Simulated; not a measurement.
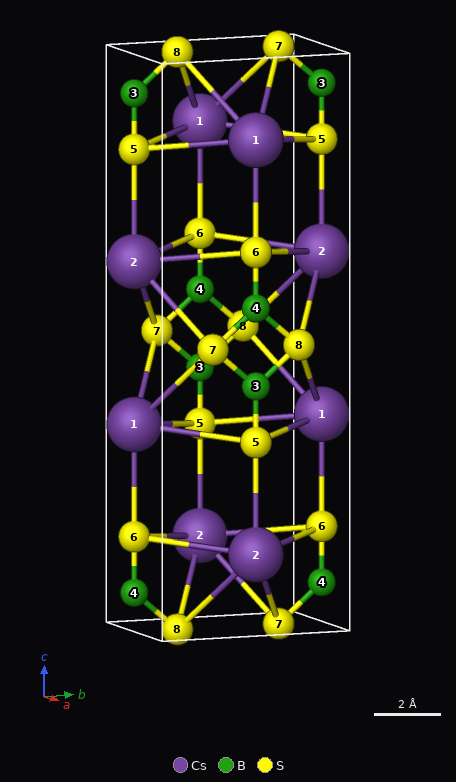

The structure (ball-and-stick view of the cell 2 times as large as that of the calculation, set on its symmetry axes, seen slightly off an axis; atoms are numbered from 1 in the order of the input). An atom can appear more than once, as a periodic image.

Single-point calculation, with input and output: CsBS2

The run: single-point calculation of CsBS2 (Immm, 8 atoms in the cell). Method and program: DFT PBEsol, scalar-relativistic, plane waves, PAW, no spin polarisation.

The structure derives from a Materials Project entry. Figures and captions count atoms from 1; the log counts them from 0 in places.

Input
```yaml
crystal:
  lattice:
    - [4.5591673956, 0.0, 0.0]
    - [0.0, -6.1878722194, 0.0]
    - [-2.2795836978, 3.0939361097, -8.9222632871]
  atoms:
    - { symbol: Cs, position: [0.14107234, 0.64107234, 0.28214468] }
    - { symbol: Cs, position: [0.85892766, 0.35892766, 0.71785532] }
    - { symbol: B, position: [0.56752402, 0.06752402, 0.13504804] }
    - { symbol: B, position: [0.43247598, 0.93247598, 0.86495196] }
    - { symbol: S, position: [0.66466194, 0.16466194, 0.32932388] }
    - { symbol: S, position: [0.33533806, 0.83533806, 0.67067612] }
    - { symbol: S, position: [0.5, 0.22990955, 0.0] }
    - { symbol: S, position: [0.5, 0.77009045, 0.0] }
basis:
  ecutwfc: 420
  fft_grid_basis: typed
kpoints:
  mp_grid: { grid: [6, 6, 6] }
hamiltonian:
  xc: pbesol
  pseudopotentials: { kind: paw }
scf:
  occupations: { method: gaussian, width: 0.05 }
output:
  forces: true
  stress: true
  eigenvalues: true
  bader: true
  write_density: true
  volumetric_format: npy
  elf: true
```

Command:
```bash
dft run input.yaml --threads 2 --pin off --max-ram 4096MiB --backend cpu --events-out ev --progress --plain --runs-dir out
```

Log
```
Engine: dft, aarch64-unknown-linux-gnu
Pseudopotentials: kind: paw
Pseudopotential: Cs, paw, valence charge 9, recommended cutoff 420 eV (normal), Cs.paw
Pseudopotential: B, paw, valence charge 3, recommended cutoff 420 eV (normal), B.paw
Pseudopotential: S, paw, valence charge 6, recommended cutoff 420 eV (normal), S.paw
Functional definition: PBEsol
  exchange = pbesol_x
  correlation = pbesol_c
Crystal: 8 atoms, lattice volume = 251.711 Å³
Basis set: ecut = 420 eV, 4921 PW (Γ), exchange–correlation on 64×90×144 points (8 copies of the dense FFT grid, shifted against one another)
Bands: 32, of which v1, the nominal top of the filled ones, is band 24 counted from 1 (23 counted from 0)
Symmetry: 8 space group operations
Space group: Immm (ITA 71), of the structure as read, at distance tolerance 6.3e-5 Å
k-points: 46 of 216
Non-local potential: Cs, projectors of the file, l = 0: 3, l = 1: 2, l = 2: 2, l = 3: 2
Non-local potential: B, projectors of the file, l = 0: 2, l = 1: 2, l = 2: 1
Non-local potential: S, projectors of the file, l = 0: 2, l = 1: 2, l = 2: 2
PAW form: soft (Blöchl's): semilocal exchange-correlation on the pseudo side does not see the compensation charge
PAW frozen core: Cs, regenerated for the run's functional, and the local potential with it (the file was generated under x = pbe(κ = 0.804, μ = 0.2195149727645171), c = pbe(β = 0.06672455060314922))
PAW frozen core: B, regenerated for the run's functional, and the local potential with it (the file was generated under x = pbe(κ = 0.804, μ = 0.2195149727645171), c = pbe(β = 0.06672455060314922))
PAW frozen core: S, regenerated for the run's functional, and the local potential with it (the file was generated under x = pbe(κ = 0.804, μ = 0.2195149727645171), c = pbe(β = 0.06672455060314922))
PAW one-centre angular grid: Cs, 194 points (default); XC on 64 Gauss nodes
PAW one-centre angular grid: B, 110 points (default); XC on 64 Gauss nodes
PAW one-centre angular grid: S, 110 points (default); XC on 64 Gauss nodes
Initial density: superposition of atomic densities (neutral atoms: chi_scale 0, normalization atom), corrected by the library's trained network
Initial wavefunctions: pseudopotential atomic-orbital guess
Functional: x = pbesol(κ = 0.804, μ = 0.12345679012345678), c = pbesol(β = 0.046)
SCF iter   1: F=—  HF=-15023.143094 eV  |F-HF|=—  |Δ(HF+E_count)|=         —  Δρ=2.13e-3  dr2=1.22e-2  ethr=1.77e-3  ⟨swp⟩=10.2  Hψ=8826  notcnv=0  defer=7
preconditioner: auto → Resta (q_TF=auto, 2.070 Å⁻¹)  ε∞=3.2  [insulator: Δε(μ)=2.606 eV  Ē_g=10.372 eV  σ=0.050 eV  W_gap=1.00  n_scr=38 (ndim 8)  ℏωp=15.5 eV  f_vac=0.062  D(μ)=0.00/eV (n_scr^D=0)  ε∞_Penn≈3.2]
SCF iter   2: F=—  HF=-15023.139894 eV  |F-HF|=—  |Δ(HF+E_count)|=   3.20e-3  Δρ=1.08e-3  dr2=2.80e-3  ethr=2.54e-5  ⟨swp⟩=2.0  Hψ=2732  notcnv=0  defer=34
SCF iter   3: F=—  HF=-15023.141129 eV  |F-HF|=—  |Δ(HF+E_count)|=   1.23e-3  Δρ=2.20e-4  dr2=1.90e-4  ethr=5.83e-6  ⟨swp⟩=2.7  Hψ=2630  notcnv=0  defer=34
SCF iter   4: F=—  HF=-15023.141229 eV  |F-HF|=—  |Δ(HF+E_count)|=   1.01e-4  Δρ=7.10e-5  dr2=2.15e-5  ethr=3.96e-7  ⟨swp⟩=2.8  Hψ=2290  notcnv=0  defer=34
SCF iter   5: F=—  HF=-15023.141203 eV  |F-HF|=—  |Δ(HF+E_count)|=   2.67e-5  Δρ=2.29e-5  dr2=3.20e-6  ethr=4.48e-8  ⟨swp⟩=2.0  Hψ=2209  notcnv=0  defer=34
SCF iter   6: F=—  HF=-15023.141204 eV  |F-HF|=—  |Δ(HF+E_count)|=   1.58e-6  Δρ=7.72e-6  dr2=2.66e-7  ethr=6.66e-9  ⟨swp⟩=2.0  Hψ=2295  notcnv=0  defer=34
SCF iter   7: F=-15023.141205 eV  HF=-15023.141205 eV  |F-HF|=5.17e-9  |Δ(HF+E_count)|=   2.01e-7  Δρ=2.06e-6  dr2=2.12e-8  ethr=2.08e-10  ⟨swp⟩=12.7  Hψ=7923  notcnv=0
SCF 1 converged in 7 iterations: F = -15023.141205 eV  dr2 = 2.12e-8
  greatest PAW one-centre occupation: 0.925 electrons in one spin orbital (limit 2), on the Cs atom at site 1 (counted from 0), in its partial waves of l = 0
SCF converged after 7 iterations
Free energy (F): -15023.141205 eV
Harris-Foulkes:  -15023.141205 eV  (|F-HF|=5.17e-9)
Internal energy: -15023.141205 eV  (E = F + TS)
E sigma→0 (E₀):  -15023.141205 eV
Fermi energy:    4.006852 eV
--- Per-component energies (eV) ---
  E_band       = -206.014624
  E_kinetic    = 805.983593
  E_local      = -1513.870128  (includes V_loc(G=0)·N_el)
  E_nonlocal   = 201.195910
  E_hartree    = 522.713595
  E_xc         = -792.471121
  E_vxc        = -675.857543  (∫ρ·V_xc dr)
  E_paw        = -12454.821523  (= ΣΔE_a)
  E_vpaw       = -68.895195  (= ΣTr[D̂ρ^β])
  E_aug_tail   = -0.000002  (compensation charges beyond the density's cutoff)
  E_ewald      = -1792.437067
  E_core_change = 0.565539  (= ΣΔE_core)
  E_smearing   = -0.000000  (= −TS)
  E_closure    = 0.000000  (closes the sum)
  Σ components = -15023.141205   (vs F -15023.141205, Δ=0.00e0)
--- Forces (eV/Å), atoms counted from 1 ---
  atom   1  Cs    -0.00000000     0.00000000     0.00596129
  atom   2  Cs     0.00000000     0.00000000    -0.00596129
  atom   3  B      0.00000000     0.00000000     0.15885671
  atom   4  B     -0.00000000     0.00000000    -0.15885671
  atom   5  S      0.00000000     0.00000000    -0.12267621
  atom   6  S     -0.00000000     0.00000000     0.12267621
  atom   7  S      0.00000000    -0.10957813     0.00000000
  atom   8  S     -0.00000000     0.10957813    -0.00000000
  max |Σ_I F_I| component: 2.78e-17 eV/Å
--- Stress (GPa, compression-positive) ---
       -0.257364      -0.000000       0.000000
       -0.000000      -0.626839       0.000000
        0.000000       0.000000      -0.288939
  P = ⅓ Tr σ = -0.3910 GPa (-3.910 kbar)
--- Band table (eV; the first three rows and the last of 46) ---
  k-point 0: bands = ["-18.1190", "-18.1089", "-11.6698", "-9.1836", "-9.1559", "-8.8674", "-5.0984", "-4.9579", "-4.8920", "-4.8357", "-4.8052", "-4.8051", "-3.1973", "-3.0899", "-1.5511", "-0.9284", "-0.4608", "0.5473", "1.2481", "1.5859", "2.0337", "2.3661", "2.4220", "2.5574", "5.5376", "6.0085", "6.1790", "6.7408", "6.7842", "7.6421", "8.0289", "8.3428"]
  k-point 1: bands = ["-18.1183", "-18.1096", "-11.6705", "-9.1867", "-9.1560", "-8.8584", "-5.1124", "-4.9497", "-4.9216", "-4.8434", "-4.8151", "-4.7952", "-3.1906", "-3.0243", "-1.5539", "-0.9282", "-0.4584", "0.4849", "1.2302", "1.5915", "2.0337", "2.3422", "2.4390", "2.5869", "5.5686", "6.0691", "6.2923", "6.6765", "6.8054", "7.7271", "8.0444", "8.0635"]
  k-point 2: bands = ["-18.1165", "-18.1114", "-11.6719", "-9.1925", "-9.1561", "-8.8410", "-5.1225", "-4.9986", "-4.9279", "-4.8645", "-4.8224", "-4.7879", "-3.1093", "-2.9623", "-1.5595", "-0.9202", "-0.4536", "0.3560", "1.1970", "1.6038", "2.0339", "2.2941", "2.4592", "2.6586", "5.6388", "6.1973", "6.5669", "6.5886", "6.8489", "7.5218", "7.6096", "8.0592"]
  k-point 45: bands = ["-18.0915", "-18.0881", "-11.5601", "-9.3642", "-9.1502", "-8.7999", "-5.2398", "-5.1450", "-5.0041", "-4.8914", "-4.8911", "-4.8603", "-3.0830", "-2.0547", "-1.6080", "-0.8867", "-0.8677", "0.0273", "0.5041", "1.0992", "1.2614", "1.8135", "2.0934", "2.5300", "5.3169", "6.7976", "7.0143", "7.6961", "7.8758", "7.8919", "8.3653", "8.4891"]
--- Bader charges: 8 sites ---
  site symbol  charge [e]  shift [e]
     0     Cs      0.8377     0.0000
     1     Cs      0.8378     0.0000
     2      B      1.5800     0.0013
     3      B      1.5800     0.0013
     4      S     -1.2607     0.0008
     5      S     -1.2607     0.0008
     6      S     -1.1570     0.0021
     7      S     -1.1570     0.0021
  estimated error of the sums over rays = 3.5e-4 e
```

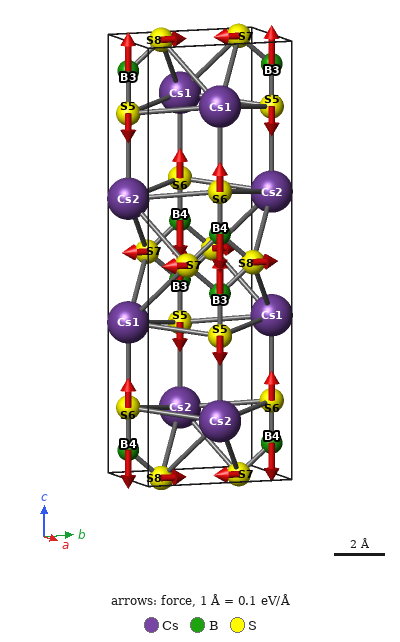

Forces on the atoms as red arrows (ball-and-stick view of the cell 2 times as large as that of the calculation, set on its symmetry axes, seen slightly off an axis; atoms are numbered from 1 in the order of the input); the smallest are left out. The largest act on B3, B4 (0.16 eV/Å); S5, S6 (0.12 eV/Å); S7, S8 (0.11 eV/Å). The geometry is not a stationary point of this energy.

Summary

| quantity | value |
| --- | --- |
| outcome | converged |
| space group (tolerance 0.01 Å) | Immm (71) |
| electrons treated | 48 |
| free energy | −15023.1412 eV |
| Fermi energy | 4.007 eV |
| gap on the k-point mesh | 2.62 eV |
| pressure | −0.39 GPa |
| largest force (length of the vector) | 0.159 eV/Å |
| hardware | 2 threads of Arm Neoverse N1, 98 GiB of memory available, shared host |
| wall time | 81 s (CPU time 2.6 min) |
| peak memory | 0.63 GiB |
